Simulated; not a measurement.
# Single-point calculation, with input and output: Al₂Cu

- system: Al₂Cu (6 atoms in the cell)
- method: DFT, PBEsol, plane waves, PAW, no spin polarisation

The structure derives from a Materials Project entry. Some settings of this run were made unusual or wrong on purpose. Figures and captions count atoms from 1; the log counts them from 0 in places.

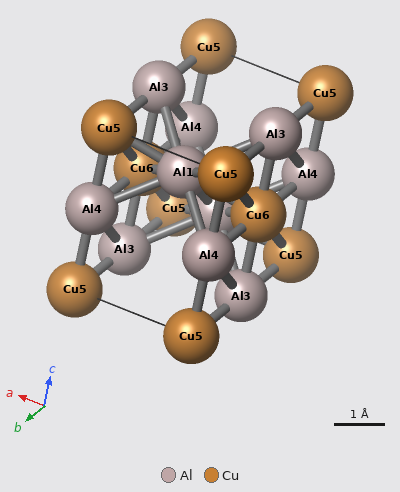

*The structure as given in the input (ball-and-stick view of the cell of the calculation, seen at an oblique angle; atoms are numbered from 1 in the order of the input). An atom can appear more than once, as a periodic image.*

Near neighbours in the periodic cell (some may lie outside the picture): Al has 6 Al at 1.99 to 2.03 Å and 4 Cu at 1.74 Å; Cu has 8 Al at 1.74 Å and 2 Cu at 1.99 Å.

**The input**
```yaml
crystal:
  lattice:
    - [2.85892054, 0.0, 0.0]
    - [0.0, 2.85892054, 1.99247633]
    - [0.0, -2.85892054, 1.99247633]
  atoms:
    - { symbol: Al, position: [0.5, 0.7530605957, 0.7469394043] }
    - { symbol: Al, position: [0.5, 0.2469394043, 0.2530605957] }
    - { symbol: Al, position: [0.0, 0.5, 0.0] }
    - { symbol: Al, position: [0.0, 0.0, 0.5] }
    - { symbol: Cu, position: [0.0, 0.0, 1.0] }
    - { symbol: Cu, position: [0.0, 0.5, 0.5] }
basis:
  ecutwfc: 420
kpoints:
  mp_grid: { grid: [12, 10, 10] }
hamiltonian:
  xc: pbesol
scf:
  occupations: { method: gaussian, width: 0.15 }
  max_iter: 75
output:
  forces: true
  eigenvalues: true
  stress: true
```

Run on 2 threads of Arm Neoverse V1, 24 GiB of memory available, shared host.

Run as:
```bash
dft run input.yaml --threads 2 --pin off --max-ram 5120MiB --backend cpu --events-out ev --progress --plain --runs-dir out
```

**Log**
```
Engine: dft, aarch64-unknown-linux-gnu
Pseudopotentials: kind: paw
Pseudopotential: Al, paw, valence charge 3, recommended cutoff 420 eV (normal), Al.paw
Pseudopotential: Cu, paw, valence charge 19, recommended cutoff 420 eV (normal), Cu.paw
Functional definition: PBEsol
  exchange = pbesol_x
  correlation = pbesol_c
Crystal: 6 atoms, lattice volume = 32.571 Å³
Basis set: ecut = 420 eV, 643 PW (Γ), exchange–correlation on 40×48×48 points (8 copies of the dense FFT grid, shifted against one another)
Bands: 31, of which v1, the nominal top of the filled ones, is band 25 counted from 1 (24 counted from 0)
Symmetry: 8 space group operations
Space group: Cmmm (ITA 65), of the structure as read, at distance tolerance 3.2e-5 Å
k-points: 217 of 1200
Non-local potential: Al, projectors of the file, l = 0: 2, l = 1: 2, l = 2: 1
Non-local potential: Cu, projectors of the file, l = 0: 3, l = 1: 2, l = 2: 3, l = 3: 1
PAW form: soft (Blöchl's): semilocal exchange-correlation on the pseudo side does not see the compensation charge
PAW frozen core: Al, regenerated for the run's functional, and the local potential with it (the file was generated under x = pbe(κ = 0.804, μ = 0.2195149727645171), c = pbe(β = 0.06672455060314922))
PAW frozen core: Cu, regenerated for the run's functional, and the local potential with it (the file was generated under x = pbe(κ = 0.804, μ = 0.2195149727645171), c = pbe(β = 0.06672455060314922))
PAW one-centre angular grid: Al, 110 points (default); XC on 64 Gauss nodes
PAW one-centre angular grid: Cu, 590 points (default); XC on 64 Gauss nodes
Initial density: superposition of atomic densities (neutral atoms: chi_scale 0, normalization atom), corrected by the library's trained network
Initial wavefunctions: pseudopotential atomic-orbital guess
Functional: x = pbesol(κ = 0.804, μ = 0.12345679012345678), c = pbesol(β = 0.046)
SCF iter   1: F=—  HF=-15199.834884 eV  |F-HF|=—  |Δ(HF+E_count)|=         —  Δρ=7.03e-2  dr2=1.36e0  ethr=1.77e-3  ⟨swp⟩=13.9  Hψ=49963  notcnv=0  defer=29
preconditioner: auto → Kerker (q_TF=auto, 2.930 Å⁻¹)  [metal: Δε(μ)=0.019 eV  Ē_g=15.290 eV  σ=0.150 eV  W_gap=0.07  n_scr=16 (ndim 8)  ℏωp=37.9 eV  f_vac=0.001  D(μ)=0.99/eV (n_scr^D=8)]
SCF iter   2: F=—  HF=-15199.702707 eV  |F-HF|=—  |Δ(HF+E_count)|=   1.32e-1  Δρ=5.14e-2  dr2=5.24e-1  ethr=1.77e-3  ⟨swp⟩=3.4  Hψ=13471  notcnv=0  defer=290
SCF iter   3: F=—  HF=-15199.806685 eV  |F-HF|=—  |Δ(HF+E_count)|=   1.04e-1  Δρ=1.26e-2  dr2=2.78e-2  ethr=1.05e-3  ⟨swp⟩=3.6  Hψ=14488  notcnv=0  defer=289
SCF iter   4: F=—  HF=-15199.784915 eV  |F-HF|=—  |Δ(HF+E_count)|=   2.18e-2  Δρ=2.29e-2  dr2=1.01e-1  ethr=5.56e-5  ⟨swp⟩=3.6  Hψ=17860  notcnv=0  defer=277
SCF iter   5: F=—  HF=-15199.748562 eV  |F-HF|=—  |Δ(HF+E_count)|=   3.64e-2  Δρ=2.86e-3  dr2=2.08e-3  ethr=5.56e-5  ⟨swp⟩=2.8  Hψ=13927  notcnv=0  defer=275
SCF iter   6: F=—  HF=-15199.749212 eV  |F-HF|=—  |Δ(HF+E_count)|=   6.50e-4  Δρ=7.05e-4  dr2=1.33e-4  ethr=4.17e-6  ⟨swp⟩=4.0  Hψ=15986  notcnv=0  defer=275
SCF iter   7: F=—  HF=-15199.749185 eV  |F-HF|=—  |Δ(HF+E_count)|=   2.75e-5  Δρ=9.80e-5  dr2=3.01e-6  ethr=2.67e-7  ⟨swp⟩=3.0  Hψ=10945  notcnv=0  defer=275
SCF iter   8: F=—  HF=-15199.749319 eV  |F-HF|=—  |Δ(HF+E_count)|=   1.35e-4  Δρ=2.82e-5  dr2=2.18e-7  ethr=6.02e-9  ⟨swp⟩=4.0  Hψ=12903  notcnv=0  defer=275
SCF iter   9: F=-15199.749319 eV  HF=-15199.749319 eV  |F-HF|=4.06e-9  |Δ(HF+E_count)|=   7.34e-8  Δρ=4.88e-6  dr2=4.94e-9  ethr=2.00e-10  ⟨swp⟩=26.3  Hψ=54796  notcnv=0
SCF 1 converged in 9 iterations: F = -15199.749319 eV  dr2 = 4.94e-9
  greatest PAW one-centre occupation: 1.002 electrons in one spin orbital (limit 2), on the Cu atom at site 5 (counted from 0), in its partial waves of l = 1
```

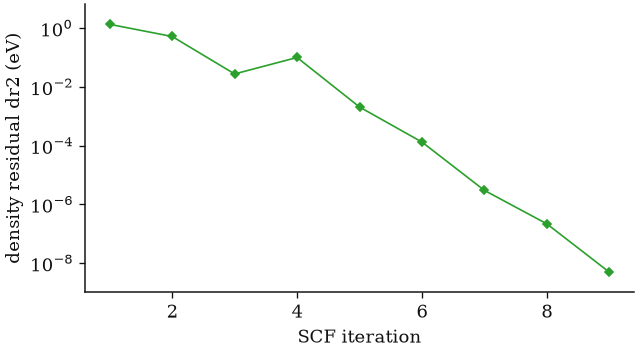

*Convergence of the self-consistent field: density residual dr2 against the SCF iteration.*

The residual comes down, with one marked jump up, by a factor of about 4, at step 4.

```
SCF converged after 9 iterations
Free energy (F): -15199.749319 eV
Harris-Foulkes:  -15199.749319 eV  (|F-HF|=4.06e-9)
Internal energy: -15199.738316 eV  (E = F + TS)
E sigma→0 (E₀):  -15199.743817 eV
Entropy (-TS):   -0.011004 eV (-1.834 meV/atom)
Fermi energy:    32.457211 eV
--- Per-component energies (eV) ---
  E_band       = -164.800970
  E_kinetic    = 856.146262
  E_local      = -9246.660748  (includes V_loc(G=0)·N_el)
  E_nonlocal   = 941.417030
  E_hartree    = 4342.950783
  E_xc         = -394.096815
  E_vxc        = -419.995034  (∫ρ·V_xc dr)
  E_paw        = -5122.870828  (= ΣΔE_a)
  E_vpaw       = -981.605378  (= ΣTr[D̂ρ^β])
  E_aug_tail   = 0.000467  (compensation charges beyond the density's cutoff)
  E_ewald      = -6577.113426
  E_core_change = 0.488960  (= ΣΔE_core)
  E_smearing   = -0.011004  (= −TS)
  E_closure    = 0.000000  (closes the sum)
  Σ components = -15199.749319   (vs F -15199.749319, Δ=0.00e0)
--- Forces (eV/Å), atoms counted from 1 ---
  atom   1  Al     0.00000000     0.09599041     0.00000000
  atom   2  Al     0.00000000    -0.09599041     0.00000000
  atom   3  Al     0.00000000     0.00000000     0.00000000
  atom   4  Al     0.00000000     0.00000000     0.00000000
  atom   5  Cu     0.00000000     0.00000000     0.00000000
  atom   6  Cu     0.00000000     0.00000000     0.00000000
  max |Σ_I F_I| component: 2.52e-29 eV/Å
--- Stress (GPa, compression-positive) ---
      927.340681       0.000000       0.000000
        0.000000     928.665317       0.000000
        0.000000       0.000000    1014.267861
  P = ⅓ Tr σ = 956.7580 GPa (9567.580 kbar)
--- Band table (eV; the first three rows and the last of 217) ---
  k-point 0: bands = ["-88.2352", "-88.1754", "-46.5147", "-45.8810", "-45.8796", "-45.8701", "-45.8240", "-45.6843", "12.5194", "16.4634", "17.1682", "18.1128", "18.5079", "19.4583", "19.9067", "20.5272", "21.2794", "21.3791", "21.3794", "24.4640", "24.6677", "27.8911", "27.8922", "29.0905", "30.1722", "31.4691", "37.4236", "38.0319", "38.6479", "41.3650", "41.3785"]
  k-point 1: bands = ["-88.2328", "-88.1759", "-46.4962", "-45.8811", "-45.8808", "-45.8704", "-45.8283", "-45.7063", "12.6698", "16.5641", "17.2284", "18.1752", "18.5433", "19.4061", "19.9182", "20.5081", "21.1197", "21.2640", "21.2673", "23.7895", "24.5601", "27.6715", "28.0783", "29.6848", "30.7591", "31.8210", "37.3763", "37.5721", "38.5222", "41.1766", "41.2991"]
  k-point 2: bands = ["-88.2260", "-88.1775", "-46.4421", "-45.8849", "-45.8803", "-45.8714", "-45.8401", "-45.7691", "13.1151", "16.8610", "17.3811", "18.3595", "18.6421", "19.2270", "19.9524", "20.4538", "20.7016", "20.9508", "20.9580", "22.2505", "24.7085", "27.1888", "28.6101", "30.5270", "32.4246", "32.6622", "35.9823", "38.0329", "38.4758", "39.5918", "40.8221"]
  k-point 216: bands = ["-88.2065", "-88.1753", "-46.5148", "-45.9561", "-45.9547", "-45.8695", "-45.8246", "-45.7090", "16.1188", "17.1327", "17.1684", "18.1141", "19.4592", "20.5290", "20.5991", "21.2793", "21.6469", "21.6476", "21.7873", "21.7881", "22.8938", "24.4637", "24.6688", "26.5477", "29.0908", "30.1795", "38.0294", "38.6502", "41.3529", "41.3798", "41.3840"]
```

**What the run reported**

| quantity | value |
| --- | --- |
| outcome | converged |
| space group (tolerance 0.01 Å) | Cmmm (65) |
| electrons treated | 50 |
| free energy | −15199.7493 eV |
| Fermi energy | 32.457 eV |
| gap on the k-point mesh | none (metallic) |
| pressure | 956.76 GPa |
| largest force (length of the vector) | 0.096 eV/Å |
| wall time | 13 s (CPU time 26 s) |
| peak memory | 0.44 GiB |

This input holds a deliberate fault: a lattice far too small (`crystal.lattice`). The atoms are squeezed together and the pressure is enormous. The run converged all the same; its numbers are those of the faulty input and shouldn't be used.
